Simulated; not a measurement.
# BeH2 (Ibam): H_Be (site 1), q = −1, part 2 of 2

One charge state (−1) of a antisite in BeH2 (Ibam), run in a cell of 72 host atoms with 1 Be taken out and 1 H put in.

Plane-wave PAW DFT, PBEsol; relaxation and single points of a defect supercell at fixed charge in a uniform background.

So far: Set-up; Geometry, PBEsol.

### 2. Geometry, PBEsol (continued)

Level of this step: plane-wave PAW DFT, PBEsol; relaxation of all atoms of a defect supercell at fixed charge in a uniform background.

Relaxation path (22 of 28):

```
step  energy less that of the first step (eV)  largest force component (eV/Å)
   1                                   0.0000                          0.9876
   2                                  -0.8454                          0.4461
   4                                  -1.3147                          0.4215
   5                                  -1.4590                          0.3931
   6                                  -1.5302                          0.6042
   7                                  -1.5870                          0.1486
   9                                  -1.6095                          0.0949
  10                                  -1.6236                          0.0995
  11                                  -1.6291                          0.0349
  13                                  -1.6311                          0.0805
  14                                  -1.6324                          0.0285
  15                                  -1.6279                          0.1012
  16                                  -1.6339                          0.0205
  18                                  -1.6445                          0.1360
  19                                  -1.6594                          0.1604
  20                                  -1.6411                          0.3544
  22                                  -1.6744                          0.1396
  23                                  -1.6034                          0.6196
  24                                  -1.6787                          0.0641
  25                                  -1.6776                          0.0640
  27                                  -1.6786                          0.0311
  28                                  -1.6797                          0.0126
```

Relaxation steps 8, 15, 20, 23, 25, 27 were tried and not accepted.

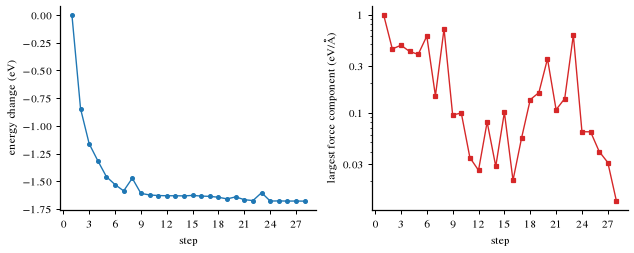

Energy and largest force along the relaxation.

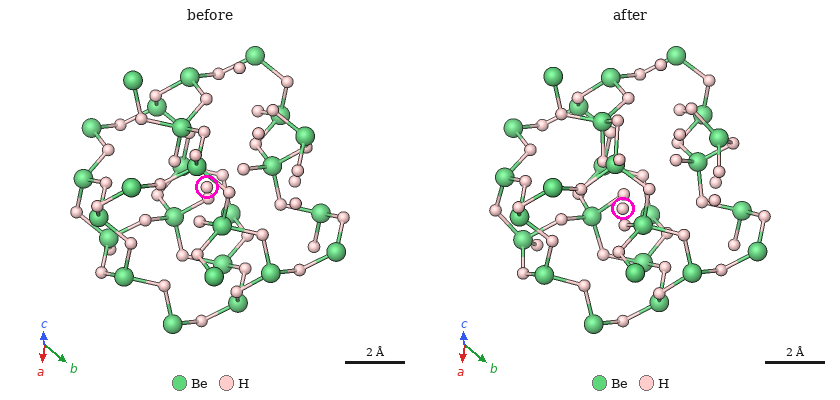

Before and after: the atoms that start within 5 Å of the centre. H21, which moves most, is ringed if it is among them. Bonds to atoms that aren't drawn are left out.

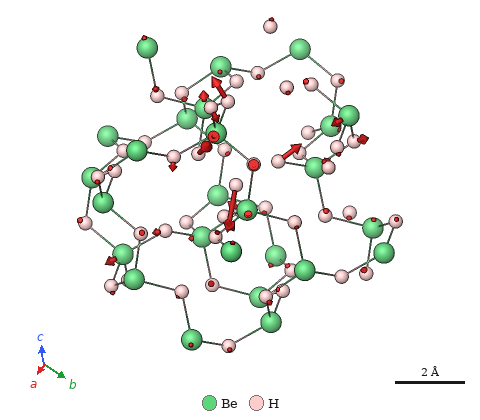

Displacements in the relaxation from the typed sites near the centre, exaggerated, the mean shift taken out; the longest in the cell stands for 0.91 Å. Bonds to atoms that aren't drawn are left out.

The atoms that moved most (Å, from the sites as typed, ahead of the random displacement, the mean shift of all atoms taken out):

```
atom      dx      dy      dz  length
 H21  -0.626  -0.417   0.514   0.912
 H33   0.441   0.615   0.340   0.830
 H37   0.042   0.430  -0.329   0.543
 H53   0.495  -0.019  -0.068   0.500
Be10  -0.181  -0.318  -0.162   0.400
 H58  -0.027  -0.286   0.137   0.319
 H62  -0.084  -0.258  -0.156   0.313
Be23  -0.284  -0.035  -0.033   0.288
```

The largest force component ends at 0.0126 eV/Å, within the tolerance of 0.02 eV/Å. The energy fell by 1.68 eV, counted from the randomly displaced start.

Neighbours of H21 at the end:

```
atom  distance (Å)
 H41         0.925
 H58         1.138
Be14         1.828
 H55         2.205
 H33         2.254
 Be2         2.428
 H66         2.533
 H53         2.640
 H38         2.664
```

Among the atoms that came to bonding distance: H41–H21 0.93 Å (from 1.44).

### 3. Levels and charges at this geometry

The relaxed structure is kept and the sampling changed to a 2×2×2 shifted mesh. This run also reports how far each state near the gap is spread.

The sampling is now a 2×2×2 shifted mesh.

The input, qm1.point/input.yaml:

```yaml
crystal:
  checkpoint: "../qm1.relax.run"
  host: checkpoint
total_charge: -1
basis:
  ecutwfc: 420
  xc_grid: 2
hamiltonian:
  xc: pbesol
kpoints:
  mp_grid: { grid: [2, 2, 2], shift: [0.5, 0.5, 0.5] }
scf:
  occupations: { method: fermi_dirac, width: 0.01 }
  max_iter: 60
output:
  forces: true
  eigenvalues: true
  charged_corrections:
    epsilon: [3.63, 3.74, 3.59]
    static_epsilon: [4.37, 5.16, 5.26]
    defect_position: [0.225316, 0.774684, 0.606591]
  eigenstates: { localisation: true }
  populations: true
  band_densities: [{ bands: [v1, v1] }, { bands: [c1, c1] }]
  write_density: true
  write_potential: true
  volumetric_format: npy
  elf: true
checkpoint:
  read: "../qm1.relax.run"
  write: "../qm1.point.run"
  compress: false
  write_wavefunctions: false
  write_every: 100000
```

Run with:

```sh
> dft run input.yaml --threads 4 --pin off --max-ram 7536MiB --backend cpu --events-out ev --progress --plain --runs-dir out
```

Numbers of over 12 decimals in the logs are rounded to 6 here.

Output:

```text
[...]
crystal.checkpoint: the structure is that of <dir>, a `relax` run, at its step 28: its result, under pbesol at a charge of -1 e; 72 atoms read, 0 with a starting moment; crystal.structure_sha256 for this input is
[...]
Crystal: 72 atoms, lattice volume = 527.207 Å³
Basis set: ecut = 420 eV, 10305 PW (Γ), exchange–correlation on 160×120×144 points (8 copies of the dense FFT grid, shifted against one another)
Bands: 120, of which v1, the nominal top of the filled ones, is band 48 counted from 1 (47 counted from 0)
Symmetry: 1 space group operations
[...]
k-points: 4 of 8 (time reversal used)
[...]
iter 1 solved again at ethr=2.11e-6 eV; its pass at ethr=3.10e-3 eV (dr2=2.02e-3 eV) is discarded
[...]
SCF iter   5: F=-2843.184581 eV  HF=-2843.184581 eV  |F-HF|=1.08e-8  |Δ(HF+E_count)|=   2.74e-7  Δρ=1.26e-6  dr2=1.32e-8  ethr=1.04e-10  ⟨swp⟩=11.2  Hψ=2337  notcnv=0
SCF 1 converged in 5 iterations: F = -2843.184581 eV  dr2 = 1.32e-8
[...]
SCF converged after 5 iterations
Free energy (F): -2843.184581 eV
[...]
Internal energy: -2843.184581 eV  (E = F + TS)
E sigma→0 (E₀):  -2843.184581 eV
Fermi energy:    2.141171 eV
[...]
--- Forces (eV/Å), atoms counted from 1 ---
  atom   1  Be    -0.01015884     0.00649980     0.00707570
  atom   2  Be     0.00280266     0.01814678     0.01065379
  [... 2 atoms left out ...]
  atom   5  Be    -0.01405526    -0.02822796    -0.00499162
  [... 8 atoms left out ...]
  atom  14  Be    -0.04377971     0.08912617    -0.02263557
  [... 1 atom left out ...]
  atom  16  Be     0.00985597     0.10424738    -0.01514762
  [... 4 atoms left out ...]
  atom  21  H      0.00470847    -0.03029253    -0.01343927
  [... 11 atoms left out ...]
  atom  33  H     -0.02266098    -0.02332975    -0.01995881
  [... 7 atoms left out ...]
  atom  41  H     -0.00019062     0.02198273     0.01239052
  [... 11 atoms left out ...]
  atom  53  H      0.05261748    -0.06357656     0.00827122
  [... 4 atoms left out ...]
  atom  58  H     -0.01314429    -0.00560787     0.00575979
  [... 3 atoms left out ...]
  atom  62  H      0.02369303     0.00410902    -0.00501180
  [... 10 atoms left out ...]
  max |Σ_I F_I| component: 2.44e-5 eV/Å
[...]
F Makov-Payne    = n/a  (the rows are of the electrons' constant alone; dft place-levels tells what screens the charge)
[...]
--- Band table (eV) ---
[...]
[... further k-points left out ...]
--- Löwdin populations: 72 sites ---
  site symbol       q [e]
     0     Be      0.5776
     1     Be      0.5795
  [... 2 atoms left out ...]
     4     Be      0.5879
  [... 8 atoms left out ...]
    13     Be      0.5579
  [... 1 atom left out ...]
    15     Be      0.6026
  [... 4 atoms left out ...]
    20      H      0.8971
  [... 11 atoms left out ...]
    32      H      1.5855
  [... 7 atoms left out ...]
    40      H      1.2188
  [... 11 atoms left out ...]
    52      H      1.5704
  [... 4 atoms left out ...]
    57      H      1.4600
  [... 3 atoms left out ...]
    61      H      1.5918
  [... 10 atoms left out ...]
  spilling = 0.063085 (of n_electrons = 96.000000)
--- Band densities, each state counted as filled ---
  window                                       electrons  max residual (eV)  cut levels
  bands: [v1, v1]                               2.000000             1.9e-9           0
  bands: [c1, c1]                               2.000000             3.0e-4           0
```

Wall time 17 s (4 threads of Arm Neoverse V1, shared host); peak memory 1.5 GiB; 61 s of CPU time.

In the SCF lines HF is the Harris–Foulkes energy and dr2 the Hartree energy of the density residual, in eV; the loop may stop once dr2 is under the threshold and the program's other checks hold. Hψ counts applications of the Hamiltonian.

Under PBEsol at a 2×2×2 shifted mesh the largest force component on this structure is 0.10 eV/Å, so it isn't at rest in these settings.

States next to the filling edge at the first k-point, on the run's own zero (eigenstates.tsv). The participation number counts the atoms that a state is spread over, of 72; bands count from 0.

```
spin  band  energy (eV)  occupation  participation  largest share on  share
both    42       -1.761        2.00           44.9               H71   0.06
both    43       -1.663        2.00           33.4               H65   0.06
both    44       -1.492        2.00           29.4               H46   0.09
both    45       -0.750        2.00            6.3               H58   0.35
both    46       -0.309        2.00           10.3               H53   0.26
both    47       -0.061        2.00           10.7               H33   0.23
both    48        4.358        0.00           45.7               H21   0.06
both    49        4.439        0.00           57.2               H54   0.04
both    50        4.527        0.00           44.6               H44   0.04
both    51        4.736        0.00           61.6               H56   0.02
both    52        4.801        0.00           61.5               H25   0.03
```

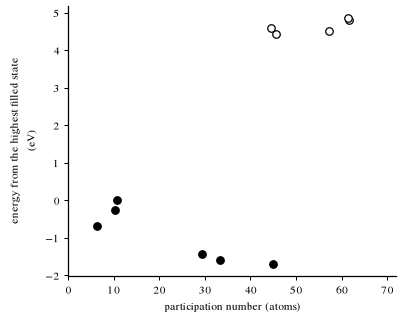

States next to the filling edge at the first k-point: energy against spread. Filled marks are occupied, open marks empty.

Under PBEsol at the first k-point of a 2×2×2 shifted mesh, the highest filled state is spread over 11 of 72 atoms, and the lowest empty one, 4.42 eV above it, is spread over 46 of 72 atoms.

Löwdin populations of the atoms near the centre, and their excess over far atoms of the same element, which can also hold differences between inequivalent host sites (the log counts sites from 0):

```
atom  distance from the centre (Å)  electrons  excess
 H21                          0.91      0.897  -0.692
 H41                          1.26      1.219  -0.370
 H58                          1.45      1.460  -0.129
 H33                          1.55      1.586  -0.004
 H53                          1.94      1.570  -0.019
 Be2                          2.31      0.580  -0.002
Be14                          2.50      0.558  -0.024
 H62                          2.62      1.592   0.003
```

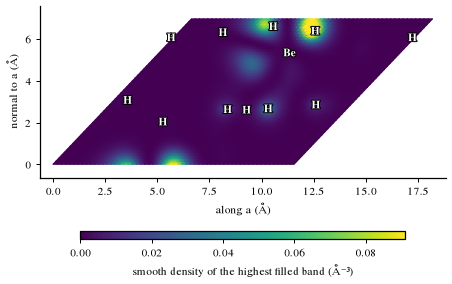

Smooth density of the highest filled band in the ac plane at fractional y = 0.775, through the centre, with atoms of Be and H within 0.45 Å of it.

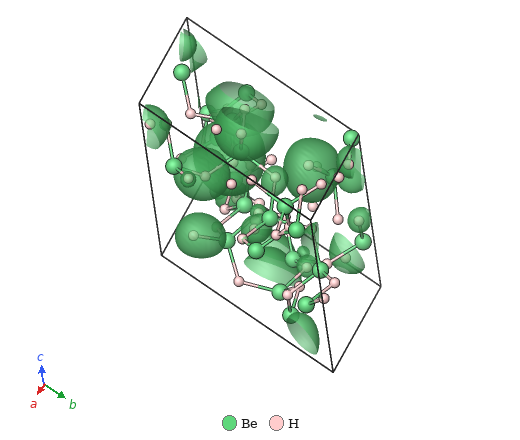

Surface of smooth density of the highest filled band = 0.0099 Å⁻³, which holds about 70 % of the integral of its size. Bonds to atoms that aren't drawn are left out.

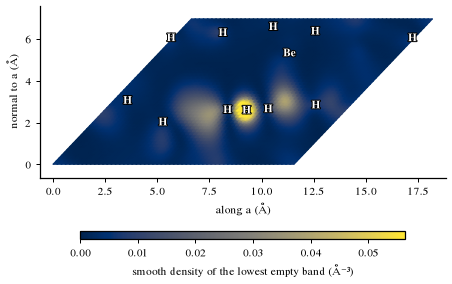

Smooth density of the lowest empty band in the ac plane at fractional y = 0.775, through the centre, with atoms of Be and H within 0.45 Å of it.

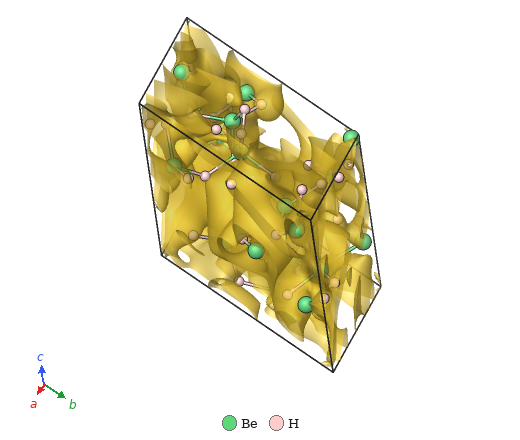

Surface of smooth density of the lowest empty band = 0.0034 Å⁻³, which holds about 70 % of the integral of its size. Bonds to atoms that aren't drawn are left out.

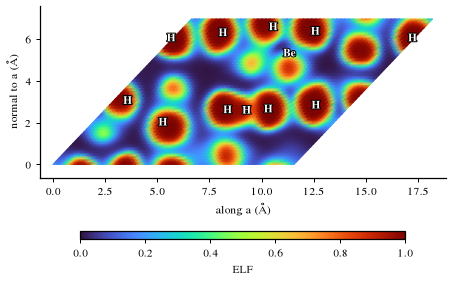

ELF in the ac plane at fractional y = 0.775, through the centre, with atoms of Be and H within 0.45 Å of it. It is the smooth field of the valence electrons, not physical close to the nuclei.

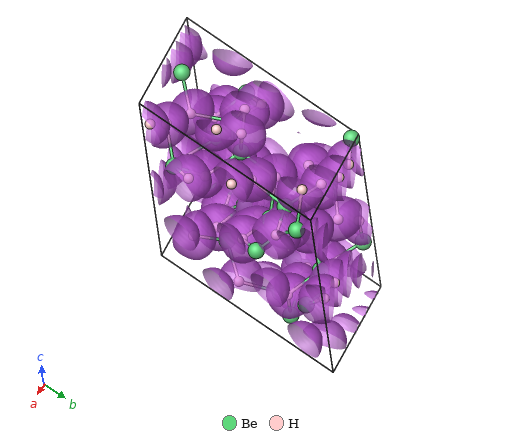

Surface of ELF = 0.85. Bonds to atoms that aren't drawn are left out.

### 4. Summary of results

```json
{
 "charge": "−1",
 "total moment": "none, the run has no spin polarisation",
 "energy gained in the first finished relaxation of this state as set up": "1.68 eV, from the randomly displaced start",
 "largest displacement from the ideal sites": "0.91 Å",
 "neighbours of H21": "H 0.93, H 1.14, Be 1.83, H 2.20, H 2.25, Be 2.43 Å",
 "move of H21 off its site": "0.91 Å",
 "highest filled state at the first k-point": "spread over 11 of 72 atoms",
 "lowest empty state at the first k-point": "4.42 eV above it, spread over 46 of 72 atoms"
}
```

What this shows: At charge −1 the cell relaxes by 1.68 eV from its start (a figure that depends in part on that start) in its first finished relaxation; after the last one (PBEsol) atoms stand up to 0.91 Å from the ideal sites; at the first k-point the highest filled state is spread over 11 of 72 atoms and the lowest empty one lies 4.42 eV above it. The energy fell by 1.680 eV from the randomly displaced start; against the sites as typed, H21 ends farthest off, by 0.91 Å, once the mean shift is taken out. H21 ends 0.91 Å from where it was put, so the defect's name tells the start alone. What this leaves open: the images are only 8.0 Å apart; PBEsol makes the gap too small and tends to spread out bound carriers; force components of up to 0.10 eV/Å remain in a run at the final settings.

[Logs are printed without paths, hosts, clocks, repeated set-up lines and the standing remarks that a program may print on its own settings, such as how far it seeks lower states.]

[Hosts, paths, dates, database ids (printed as entryN), source tags and the programs' standing remarks are cut or masked in the printed files.]

[A defect's name tells the site on which it was built; relaxed atoms can leave that site.]

[For some hosts the program warned that the k-mesh of the response run may be too coarse for force constants and the static dielectric constant; such warnings are not shown here.]
